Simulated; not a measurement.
**CSF (quartet): correlated methods under varied settings**

What do other methods and options give for CSF (quartet) at this geometry, and how long do they take?

Program: an electronic-structure code, Gaussian basis. Level of theory: the settings change from run to run. These are calculated values, not measurements.

26 further runs of the same task are left out: 11 that didn't finish, 15 set aside as unsound or not needed.

**1. What is computed**

The geometry is a PBE0/def2-TZVP stationary point (not a proven minimum) of the parent state, kept for this charge and spin.

3 atoms, charge 0, spin multiplicity 4.

Atoms are counted from 1 here; the program's logs count them from 0.

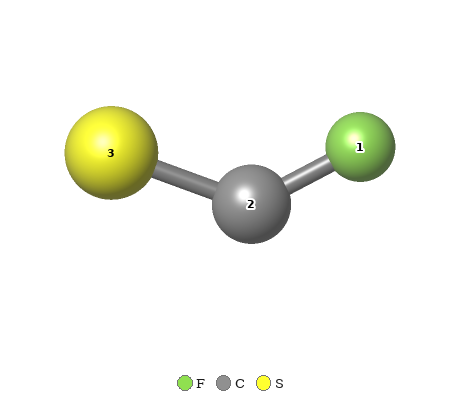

The geometry (fluorine green, carbon grey, sulfur yellow); atoms are numbered from 1 in the order of the file.

**2. NEVPT2(3,5)/cc-pVDZ**

in.yaml

```yaml
crystal:
  periodic: [false, false, false]
  atoms:
    - {symbol: F, position_ang: [0.000000, -0.166439, 1.549273]}
    - {symbol: C, position_ang: [0.000000, 0.451313, 0.410307]}
    - {symbol: S, position_ang: [0.000000, -0.070435, -1.071629]}
basis:
  gaussian: {orbitals: cc-pVDZ}
magnetization: {spin_polarized: false, initial_magnetization: 3}
correlation: {method: sc_nevpt2, electrons: outside_noble_gas, active_space: {window: {electrons: 3, orbitals: 5}, states: [{multiplicity: 4, weights: [0.5, 1, 1, 1]}]}}
```

Launch:

```
$ dft run in.yaml --threads 1 --pin off --events-out ev --progress --plain --max-ram 2393MiB
```

Standard output:

```text
Functional definition: HF
  name "HF"
  cite "Fock, Z. Phys. 61, 126 (1930) doi:10.1007/BF01340294"
  parent pbe
  exchange = exact_x
  correlation = 0
842 factors; integrals over basis functions are off by at most 1.1e-7 eV
mean field evaluation 1: about -14547.0419 eV, gradient 1.7e1 eV
mean field evaluation 2: about -14547.0495 eV, gradient 1.7e1 eV
mean field evaluation 4: about -14548.6397 eV, gradient 3.7e0 eV
mean field evaluation 8: about -14548.7161 eV, gradient 1.2e-1 eV
mean field evaluation 16: about -14548.7011 eV, gradient 3.1e-2 eV
mean field evaluation 32: about -14548.7160 eV, gradient 9.2e-3 eV
mean field evaluation 64: about -14548.7011 eV, gradient 9.9e-6 eV
mean field -14548.71635816 eV, -534.6554646882 hartree, gradient 9.1e-6 eV, S^2 3.750000; 6 other end points of the search recorded, 0 dependent functions left out
reference -14548.71635816 eV, -534.6554646882 hartree; 17, 14 occupied and 29, 32 virtual orbitals, 842 factors
state -14548.30358518 eV, -534.6402955611 hartree
state -14542.91634777 eV, -534.4423182379 hartree
state -14540.88237231 eV, -534.3675710184 hartree
state -14539.73163883 eV, -534.3252823430 hartree
state -14548.30358518 eV, -534.6402955611 hartree; corrected -14559.41082878 eV, -535.0484792344 hartree
state -14542.91634777 eV, -534.4423182379 hartree; corrected -14554.27019096 eV, -534.8595642789 hartree
state -14540.88237231 eV, -534.3675710184 hartree; corrected -14552.26941489 eV, -534.7860371148 hartree
state -14539.73163883 eV, -534.3252823430 hartree; corrected -14551.40356675 eV, -534.7542177824 hartree
Total energy: -14553.61388200 eV, -534.8354453695 hartree
```

Run time: 8.5 s. Hardware: 1 thread of AMD EPYC, shared host.

From the report: 6 determinants; active occupations (of the averaged states) 1.00, 0.72, 0.57, 0.43, 0.29.

**3. CASSCF(3,5)/6-31G**

in.yaml

```yaml
crystal:
  periodic: [false, false, false]
  atoms:
    - {symbol: F, position_ang: [0.000000, -0.166439, 1.549273]}
    - {symbol: C, position_ang: [0.000000, 0.451313, 0.410307]}
    - {symbol: S, position_ang: [0.000000, -0.070435, -1.071629]}
basis:
  gaussian: {orbitals: 6-31G}
magnetization: {spin_polarized: false, initial_magnetization: 3}
correlation: {active_space: {window: {electrons: 3, orbitals: 5}}}
```

Launched as before.

Standard output:

```text
Functional definition: HF
  name "HF"
  cite "Fock, Z. Phys. 61, 126 (1930) doi:10.1007/BF01340294"
  parent pbe
  exchange = exact_x
  correlation = 0
342 factors; integrals over basis functions are off by at most 1.5e-4 eV
mean field evaluation 1: about -14543.7213 eV, gradient 1.6e1 eV
mean field evaluation 2: about -14543.9887 eV, gradient 1.7e1 eV
mean field evaluation 4: about -14545.7085 eV, gradient 3.9e0 eV
mean field evaluation 8: about -14545.7839 eV, gradient 2.2e-1 eV
mean field evaluation 16: about -14544.9063 eV, gradient 8.3e0 eV
mean field evaluation 32: about -14545.7662 eV, gradient 5.5e-1 eV
mean field evaluation 64: about -14545.7490 eV, gradient 3.8e-2 eV
mean field -14545.78470434 eV, -534.5477283975 hartree, gradient 3.1e-6 eV, S^2 3.750000; 6 other end points of the search recorded, 0 dependent functions left out
reference -14545.78470434 eV, -534.5477283975 hartree; 17, 14 occupied and 14, 17 virtual orbitals, 342 factors
state -14545.85511106 eV, -534.5503157967 hartree
Total energy: -14545.85511106 eV, -534.5503157967 hartree
```

Run time: 6.5 s. Hardware: 1 thread of AMD EPYC, shared host.

From the report: 10 determinants; active occupations 1.00, 1.00, 1.00, 0.00, 0.00.

**4. CISD/cc-pVDZ**

Edit in.yaml of step 3 so:

```diff
@@ -7,4 +7,6 @@
 basis:
-  gaussian: {orbitals: 6-31G}
+  gaussian: {orbitals: cc-pVDZ}
 magnetization: {spin_polarized: false, initial_magnetization: 3}
-correlation: {active_space: {window: {electrons: 3, orbitals: 5}}}
+correlation: {active_space: {ras: {orbitals: [7, 3, 29], electrons: 17, max_holes: 2, max_particles: 2}, fixed_orbitals: true}}
+accuracy: high
+output: {forces: true}
```

Launched as before.

Standard output:

```text
Functional definition: HF
  name "HF"
  cite "Fock, Z. Phys. 61, 126 (1930) doi:10.1007/BF01340294"
  parent pbe
  exchange = exact_x
  correlation = 0
932 factors; integrals over basis functions are off by at most 3.3e-9 eV
mean field evaluation 1: about -14547.0420 eV, gradient 1.7e1 eV
mean field evaluation 2: about -14547.0495 eV, gradient 1.7e1 eV
mean field evaluation 4: about -14548.6397 eV, gradient 3.7e0 eV
mean field evaluation 8: about -14548.7161 eV, gradient 1.2e-1 eV
mean field evaluation 16: about -14548.7164 eV, gradient 1.3e-8 eV
mean field evaluation 32: about -14548.7027 eV, gradient 2.7e-1 eV
mean field evaluation 64: about -14548.7011 eV, gradient 1.2e-8 eV
mean field -14548.71635822 eV, -534.6554646905 hartree, gradient 1.3e-8 eV, S^2 3.750000; 6 other end points of the search recorded, 0 dependent functions left out
reference -14548.71635822 eV, -534.6554646905 hartree; 17, 14 occupied and 29, 32 virtual orbitals, 932 factors
state -14558.77988341 eV, -535.0252924199 hartree
the calculation of the forces begins
Total energy: -14558.77988341 eV, -535.0252924199 hartree
Atom 0 at     0.000000    -0.166439     1.549273 Å, force     0.000000    -1.543547     0.970967 eV/Å
Atom 1 at     0.000000     0.451313     0.410307 Å, force    -0.000000     4.902070     6.348439 eV/Å
Atom 2 at     0.000000    -0.070435    -1.071629 Å, force     0.000000    -3.358523    -7.319406 eV/Å
Dipole moment:    -0.000000     0.001841    -0.165682 e Å
```

It took 90 s on 1 thread of AMD EPYC, shared host.

From the report: 271,120 determinants.

**5. The runs in one table**

Where basis and cores are those of an earlier UCCSDT(Q)/cc-pVDZ run (-14560.0928 eV), and the state is the same kind, the miss against it is given.

```csv
level,correlated,functions,energy (eV),from UCCSDT(Q) (meV),time
"NEVPT2(3,5)/cc-pVDZ (mean of several states)",outside noble gas,46,-14553.6139,,8.5 s
"CASSCF(3,5)/6-31G",,31,-14545.8551,,6.5 s
CISD/cc-pVDZ,outside noble gas,46,-14558.7799,1312.9,90 s
```

**6. What came out**

| quantity | value |
| --- | --- |
| runs | 3 |
| quickest | CASSCF(3,5)/6-31G, 6.5 s |
| slowest | CISD/cc-pVDZ, 90 s |

Total energies in different bases, with other cores or another treatment of relativity can't be set against each other. CISD/cc-pVDZ took 14 times as long as CASSCF(3,5)/6-31G; the jobs differ in more than the method.
